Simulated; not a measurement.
# HfF+ (singlet): trial inputs and their diagnosis

3 inputs are run for HfF+ (singlet) as typed; the log has to tell whether the result can be used and what must change.

Method: the settings change from run to run; program: unnamed code, Gaussian basis.

22 further runs of the same task are left out: 9 for a known fault of the program, 4 that didn't finish, 9 set aside as unsound or not needed.

## 1. What is computed

The geometry is a PBE0/def2-TZVP stationary point (not a proven minimum) of the parent state, kept for this charge and spin. No spin-orbit coupling is included. Elements past krypton take def2 core potentials.

2 atoms, charge 1, spin multiplicity 1.

Atoms are counted from 1 here; the program's logs count them from 0.

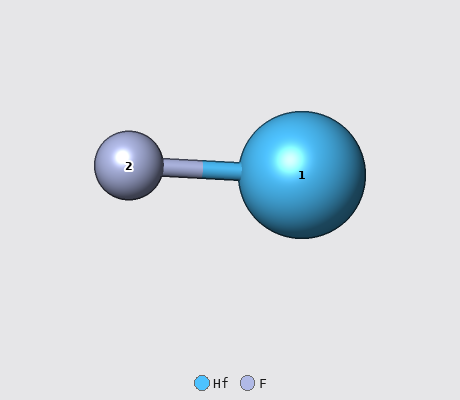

The structure; hafnium blue, fluorine light blue; atoms are numbered from 1 in the order of the file.

## 2. Input 1

The input, in.yaml:

```yaml
crystal:
  periodic: [false, false, false]
  atoms:
    - {symbol: Hf, position_ang: [0.000000, 0.000000, 0.000000]}
    - {symbol: F, position_ang: [0.000000, 0.000000, 1.860593]}
basis:
  gaussian: {orbitals: def2-SVP}
total_charge: 1
correlation: {active_space: {ras: {orbitals: [10, 0, 36], electrons: 20, max_holes: 2, max_particles: 2}, fixed_orbitals: true}}
symmetry: c1
```

Run with:

```sh
$ dft run in.yaml --threads 1 --pin off --events-out ev --progress --plain --max-ram 2393MiB
```

The program printed:

```text
Error: YAML parse error: error: line 10 column 1: unknown field `symmetry`, expected one of crystal, accuracy, basis, kpoints, hamiltonian, magnetization, projection, total_charge, correlation, batch, efield, external_charges, scf, relax, neb, saddle, md, ramp, phonons, dielectric, real_time, elastic, magnetic_configurations, gw, evaluate, workflow, output, checkpoint, execution
  --> <input>:10:1
   |
 8 | total_charge: 1
 9 | correlation: {active_space: {ras: {orbitals: [10, 0, 36], electro…
10 | symmetry: c1
   | ^ unknown field `symmetry`, expected one of crystal, accuracy, basis, kpoints, hamiltonian, magnetization, projection, total_charge, correlation, batch, efield, external_charges, scf, relax, neb, saddle, md, ramp, phonons, dielectric, real_time, elastic, magnetic_configurations, gw, evaluate, workflow, output, checkpoint, execution
```

It took 0.03 s on 1 thread of Arm Neoverse V1, shared host.

What is wrong: The run was refused. The input holds a key that the program doesn't read here. Cure: remove it or spell it as the reference does.

## 3. Input 2

The input, in.yaml:

```yaml
crystal:
  periodic: [false, false, false]
  atoms:
    - {symbol: Hf, position_ang: [0.000000, 0.000000, 0.000000]}
    - {symbol: F, position_ang: [0.000000, 0.000000, 1.860593]}
basis:
  gaussian: {orbitals: def2-SVP}
total_charge: 1
correlation: {active_space: {ras: {orbitals: [9, 0, 36], electrons: 15, max_holes: 2, max_particles: 2}, fixed_orbitals: true}}
```

The command is unchanged.

The program printed:

```text
Functional definition: HF
  name "HF"
  cite "Fock, Z. Phys. 61, 126 (1930) doi:10.1007/BF01340294"
  parent pbe
  exchange = exact_x
  correlation = 0
450 factors; integrals over basis functions are off by at most 7.3e-4 eV
mean field evaluation 1: about -3977.4767 eV, gradient 7.5e1 eV
mean field evaluation 2: about -3977.4785 eV, gradient 7.5e1 eV
mean field evaluation 4: about -3988.1516 eV, gradient 5.3e0 eV
mean field evaluation 8: about -3988.3405 eV, gradient 3.6e-1 eV
mean field evaluation 16: about -3976.2751 eV, gradient 1.5e1 eV
mean field evaluation 32: about -3984.7352 eV, gradient 1.3e0 eV
mean field evaluation 64: about -3986.7551 eV, gradient 1.7e0 eV
mean field -3988.34305092 eV, -146.5689037251 hartree, gradient 9.8e-7 eV, S^2 0.000000; 6 other end points of the search recorded, 0 dependent functions left out
reference -3988.34305092 eV, -146.5689037251 hartree; 10, 10 occupied and 36, 36 virtual orbitals, 450 factors
Error: 15 electrons in 45 orbitals form no window around the highest filled level of the reference
```

Run time: 0.54 s. Hardware: 1 thread of Arm Neoverse V1, shared host.

What is wrong: The run stopped with an error. The electron count of the restricted space is wrong. Cure: count the correlated electrons again.

## 4. Input 3

The input, in.yaml:

```yaml
crystal:
  periodic: [false, false, false]
  atoms:
    - {symbol: Hf, position_ang: [0.000000, 0.000000, 0.000000]}
    - {symbol: F, position_ang: [0.000000, 0.000000, 1.860593]}
basis:
  gaussian: {orbitals: def2-SVP}
total_charge: 1
correlation: {active_space: {window: {electrons: 2, orbitals: 2}, states: [{multiplicity: 2, weights: [1, 1, 1, 1, 1, 1, 1, 1, 1, 1, 1, 1, 1, 1, 1, 1, 1, 1, 1, 1, 1, 1, 1, 1, 1, 1, 1, 1, 1, 1]}]}}
accuracy: high
```

Same command.

The program printed:

```text
Functional definition: HF
  name "HF"
  cite "Fock, Z. Phys. 61, 126 (1930) doi:10.1007/BF01340294"
  parent pbe
  exchange = exact_x
  correlation = 0
873 factors; integrals over basis functions are off by at most 3.3e-9 eV
mean field evaluation 1: about -3977.4764 eV, gradient 7.5e1 eV
mean field evaluation 2: about -3977.4786 eV, gradient 7.5e1 eV
mean field evaluation 4: about -3988.1525 eV, gradient 5.3e0 eV
mean field evaluation 8: about -3988.3405 eV, gradient 3.6e-1 eV
mean field evaluation 16: about -3988.3431 eV, gradient 1.1e-8 eV
mean field evaluation 32: about -3985.0202 eV, gradient 2.9e0 eV
mean field evaluation 64: about -3986.7543 eV, gradient 4.8e-3 eV
mean field -3988.34311697 eV, -146.5689061525 hartree, gradient 1.0e-8 eV, S^2 0.000000; 6 other end points of the search recorded, 0 dependent functions left out
reference -3988.34311697 eV, -146.5689061525 hartree; 10, 10 occupied and 36, 36 virtual orbitals, 873 factors
Error: 2 electrons in 2 orbitals have no state of multiplicity 2
```

Run time: 0.96 s. Hardware: 1 thread of Arm Neoverse V1, shared host.

What is wrong: The run stopped with an error. The list of states asked for (weights, spin or count) can't be met. Cure: mend what the message names.

## 5. How the runs ended

| input | level | ended | cause | time |
| --- | --- | --- | --- | --- |
| 1 | CISD/def2-SVP | refused | the input holds a key that the program doesn't read here | 0.03 s |
| 2 | CISD/def2-SVP | stopped by an error | the electron count of the restricted space is wrong | 0.54 s |
| 3 | CASSCF(2,2)/def2-SVP | stopped by an error | the list of states asked for (weights, spin or count) can't be met | 0.96 s |

1 refused, 2 stopped by an error.
